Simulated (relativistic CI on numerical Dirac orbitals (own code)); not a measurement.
Relativistic CI calculation for Pr⁷⁺

Pr⁷⁺. Computed at this level: Dirac-Coulomb-Breit CI, KLI orbitals optimised for each configuration, model QED (radiative potential, 1s self-energy scaled to tabulated hydrogen-like ionisation energies) (relativistic CI on numerical Dirac orbitals, in-house).

**Input file**
```
atom Pr  Z=59  charge=7  electrons=52
nucleus A=141  rms_radius_fm=4.8919
hamiltonian dirac-coulomb  breit=on  qed=on  c_scale=1
orbitals kli  potential=per-configuration
slater_scale 1
correlation none
mixing on
configurations
  [Kr] 4d10 4f 5s2 5p3
  [Kr] 4d10 5s2 5p4
  [Kr] 4d10 4f2 5s2 5p2
  [Kr] 4d10 4f 5s 5p4
  [Kr] 4d10 4f 5s2 5p2 5d
  [Kr] 4d10 5s 5p5
  [Kr] 4d10 5s2 5p3 5d
  [Kr] 4d10 4f3 5s 5p2
  [Kr] 4d10 4f2 5s2 5p 5d
  [Kr] 4d10 4f2 5s 5p3
  [Kr] 4d10 4f 5s 5p3 5d
  [Kr] 4d10 4f 5s2 5p2 5f
  [Kr] 4d10 5s2 5p3 6s
  [Kr] 4d10 4f2 5p4
  [Kr] 4d10 4f2 5s2 5p 6s
  [Kr] 4d10 4f 5s2 5p2 5g
  [Kr] 4d10 4f 5s2 5p2 6s
  [Kr] 4d10 5s2 5p3 6p
  [Kr] 4d10 4f 5s 5p3 5f
  [Kr] 4d10 5s2 5p3 5f
  [Kr] 4d10 4f 5s2 5p2 6p
  [Kr] 4d10 4f 5p4 5d
  [Kr] 4d10 5s 5p3 5d2
  [Kr] 4d10 5s2 5p2 5d 6p
  [Kr] 4d10 5s2 5p3 6d
  [Kr] 4d10 4f 5p5
  [Kr] 4d10 5p6
  [Kr] 4d10 5p5 5d
  [Kr] 4d10 5s2 5p2 5d2
  [Kr] 4d10 5s2 5p 5d3
  [Kr] 4d10 5s 5p4 5d
  [Kr] 4d10 5s2 5p2 5d 6s
  [Kr] 4d10 5s2 5p 5d2 6s
  [Kr] 4d10 5s 5p4 6s
  [Kr] 4d10 5p5 6s
end
```

Launched within a batch (the task file carries these settings):
```bash
python <driver script> task.json out
```

The program writes its results to a structured record and prints no log; tables and figures of this report are taken from that record.

**The lowest 45 levels**

```tsv
Configuration	Level	E (cm⁻¹)	LS purity (%)	Landé g	Lifetime (s; – stable or not computed)
5s² 5p⁴	[(5p₃/₂)²] J = 2	0	75	1.401	–
5s² 5p⁴	[(5p₃/₂)²] J = 0	16,230	59	–	3.1×10⁰
5s² 5p⁴	³P₁	28,070	89	1.494	2.4×10⁻³
5s² 5p⁴	[5p₁/₂ (5p₃/₂)³] J = 2	34,500	51	1.078	4.5×10⁻³
4f 5s² 5p³	[4f₅/₂ 5p₃/₂] J = 3	40,700	41	1.072	1.1×10⁰
4f 5s² 5p³	⁵F₄	42,250	56	1.252	7.0×10⁰
4f 5s² 5p³	⁵F₁	44,060	77	0.134	5.9×10⁻²
4f 5s² 5p³	⁵F₂	44,700	68	1.012	1.3×10⁻²
4f 5s² 5p³	⁵F₅	45,970	71	1.333	9.0×10⁻¹
4f 5s² 5p³	[4f₇/₂ 5p₃/₂] J = 3	47,410	34	1.144	1.1×10⁻¹
4f 5s² 5p³	J = 4 (even, mixed)	56,090	55	1.131	5.0×10⁻²
4f 5s² 5p³	³F₂	58,070	76	0.771	2.3×10⁻²
4f 5s² 5p³	[4f₅/₂ 5p₁/₂ (5p₃/₂)²] J = 3	65,110	48	0.968	4.6×10⁻³
4f 5s² 5p³	[4f₇/₂ 5p₁/₂ (5p₃/₂)²] J = 4	66,770	46	1.164	4.6×10⁻³
4f 5s² 5p³	[4f₅/₂ 5p₁/₂ (5p₃/₂)²] J = 2	68,830	45	0.869	3.3×10⁻³
4f 5s² 5p³	[4f₅/₂ 5p₁/₂ (5p₃/₂)²] J = 4	71,210	45	1.040	6.5×10⁻³
4f 5s² 5p³	³D₃	72,380	56	1.206	4.7×10⁻³
4f 5s² 5p³	[4f₇/₂ 5p₁/₂ (5p₃/₂)²] J = 5	72,970	41	1.129	4.5×10⁻³
4f 5s² 5p³	¹P₁	73,320	65	0.852	3.5×10⁻³
5s² 5p⁴	J = 0 (even, mixed)	75,610	45	–	5.7×10⁻⁴
4f 5s² 5p³	³G₅	78,160	80	1.177	9.3×10⁻³
4f 5s² 5p³	[4f₅/₂ 5p₁/₂ (5p₃/₂)²] J = 4	78,560	47	1.098	4.3×10⁻³
4f 5s² 5p³	[4f₅/₂ 5p₁/₂ (5p₃/₂)²] J = 2	79,130	38	1.065	3.8×10⁻³
4f 5s² 5p³	[4f₅/₂ 5p₁/₂ (5p₃/₂)²] J = 5	80,110	55	1.020	2.2×10⁻²
4f 5s² 5p³	³F₃	81,680	92	1.081	4.4×10⁻³
4f 5s² 5p³	³H₆	81,900	94	1.166	1.9×10⁻²
4f 5s² 5p³	³D₁	82,090	91	0.517	6.2×10⁻³
4f 5s² 5p³	[4f₇/₂ 5p₁/₂ (5p₃/₂)²] J = 2	83,310	45	1.236	3.3×10⁻³
4f 5s² 5p³	³P₁	87,200	71	1.387	3.2×10⁻³
4f 5s² 5p³	[4f₇/₂ 5p₁/₂ (5p₃/₂)²] J = 2	87,670	55	1.020	5.7×10⁻³
4f 5s² 5p³	¹F₃	87,840	66	1.030	3.8×10⁻³
4f 5s² 5p³	¹G₄	88,400	68	1.034	8.2×10⁻³
4f 5s² 5p³	³P₀	92,330	55	–	7.5×10⁻⁴
4f 5s² 5p³	[4f₅/₂ 5p₁/₂ (5p₃/₂)²] J = 3	102,800	59	0.850	1.9×10⁻³
4f 5s² 5p³	[4f₇/₂ 5p₁/₂ (5p₃/₂)²] J = 3	103,000	45	1.121	1.4×10⁻³
4f 5s² 5p³	[4f₅/₂ 5p₁/₂ (5p₃/₂)²] J = 2	104,500	70	0.773	1.2×10⁻³
4f 5s² 5p³	[4f₇/₂ 5p₁/₂ (5p₃/₂)²] J = 4	105,500	39	1.123	1.5×10⁻³
4f² 5s² 5p²	[(4f₅/₂)²] J = 4	113,100	58	0.724	1.8×10⁻²
4f 5s² 5p³	[4f₅/₂ (5p₃/₂)³] J = 1	115,000	67	0.609	5.8×10⁻⁴
4f² 5s² 5p²	[4f₅/₂ 4f₇/₂] J = 5	116,600	40	1.016	8.2×10⁻³
4f 5s² 5p³	J = 2 (even, mixed)	119,600	42	1.052	7.2×10⁻⁴
4f 5s² 5p³	[4f₇/₂ (5p₃/₂)³] J = 5	119,900	62	1.166	6.7×10⁻⁴
4f² 5s² 5p²	[(4f₇/₂)²] J = 6	120,700	34	1.194	7.9×10⁻³
4f² 5s² 5p²	J = 2 (even, mixed)	120,900	44	0.662	2.5×10⁻³
4f 5s² 5p³	[4f₅/₂ (5p₃/₂)³] J = 4	121,700	36	1.019	6.1×10⁻⁴
```

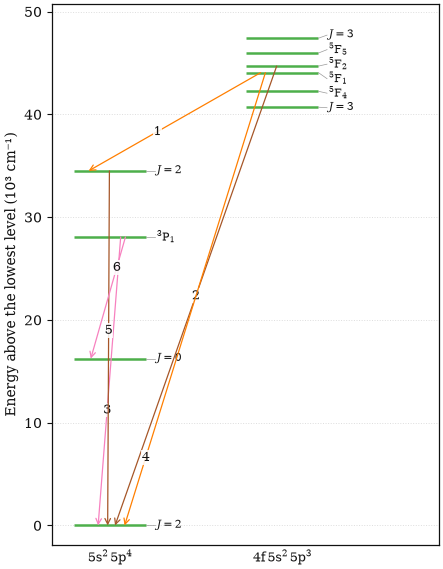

*Levels of Pr VIII (Pr⁷⁺) with 6 numbered transitions. Rates are at computed energies.*

| No. | Upper | Lower | Type | λ (vacuum) | A (s⁻¹) |
| --- | --- | --- | --- | --- | --- |
| 1 | 4f 5s² 5p³ ⁵F₁ | 5s² 5p⁴ [5p₁/₂ (5p₃/₂)³] J = 2 | M1 | 1046 nm | 5.4 |
| 2 | 4f 5s² 5p³ ⁵F₂ | 5s² 5p⁴ [(5p₃/₂)²] J = 2 | M1 | 223.7 nm | 69 |
| 3 | 5s² 5p⁴ ³P₁ | 5s² 5p⁴ [(5p₃/₂)²] J = 2 | M1 | 356.3 nm | 390 |
| 4 | 4f 5s² 5p³ ⁵F₁ | 5s² 5p⁴ [(5p₃/₂)²] J = 2 | M1 | 227.0 nm | 7.7 |
| 5 | 5s² 5p⁴ [5p₁/₂ (5p₃/₂)³] J = 2 | 5s² 5p⁴ [(5p₃/₂)²] J = 2 | M1 | 289.8 nm | 220 |
| 6 | 5s² 5p⁴ ³P₁ | 5s² 5p⁴ [(5p₃/₂)²] J = 0 | M1 | 844.9 nm | 19 |

Line 3 has the largest rate; it falls in the ultraviolet region.

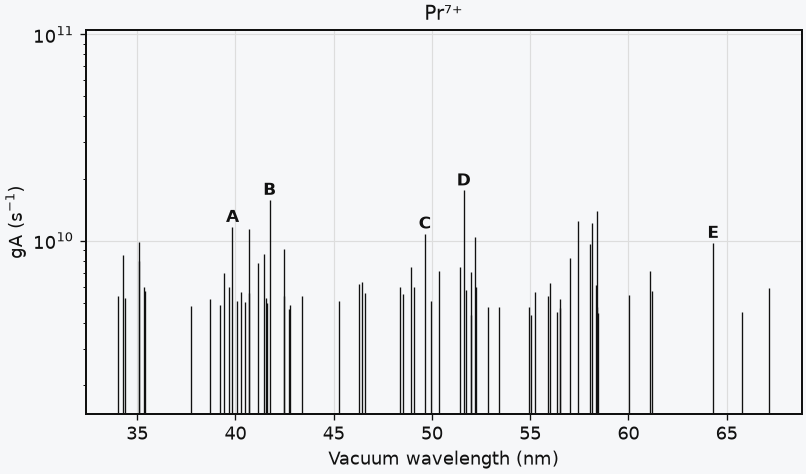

*The stronger electric dipole lines (weighted rates gA) for Pr VIII (Pr⁷⁺).*

A: 5s² 5p³ 5d ³D°₁ → 5s² 5p⁴ [(5p₃/₂)²] J = 0, 39.85 nm, gA = 1.2×10¹⁰ s⁻¹; B: 4f 5s² 5p² 5d J = 5 (odd, mixed, level 400) → 4f 5s² 5p³ J = 4 (even, mixed, level 11), 41.74 nm, gA = 1.6×10¹⁰ s⁻¹; C: 4f² 5s 5p³ J = 5 (odd, mixed, level 347) → 4f 5s² 5p³ ³H₆, 49.63 nm, gA = 1.1×10¹⁰ s⁻¹; D: 5s² 5p³ 5d J = 4 (odd, mixed, level 242) → 4f 5s² 5p³ ⁵F₅, 51.62 nm, gA = 1.8×10¹⁰ s⁻¹; E: 4f² 5s 5p³ ⁵K°₈ → 4f² 5s² 5p² ⁵I₇, 64.32 nm, gA = 9.8×10⁹ s⁻¹. The strongest, D, lies in the extreme ultraviolet region.

**Summary**

- outcome: converged
- lowest level: 5s² 5p⁴ [(5p₃/₂)²] J = 2
- first excited level: 5s² 5p⁴ [(5p₃/₂)²] J = 0, 16,233 cm⁻¹
- ionisation energy: 108.641 eV
- levels computed: 7091
- SCF iterations: 315
- hardware: 1 thread of Intel Xeon (Granite Rapids), 64 GiB of memory available, shared host
- wall time: 7.7 s

**Remarks**

Limits: configurations can be misplaced by up to about 7 % of their energy; low levels that differ in the count of f electrons can be misplaced by several ten thousand cm⁻¹; only a limited list of configurations is included, so lower levels can be missing; only lines among the lowest 400 of 7091 levels are drawn, so those from 5s² 5p³ 5d, 4f² 5s 5p³ and 4f 5s² 5p² 5d are incomplete.
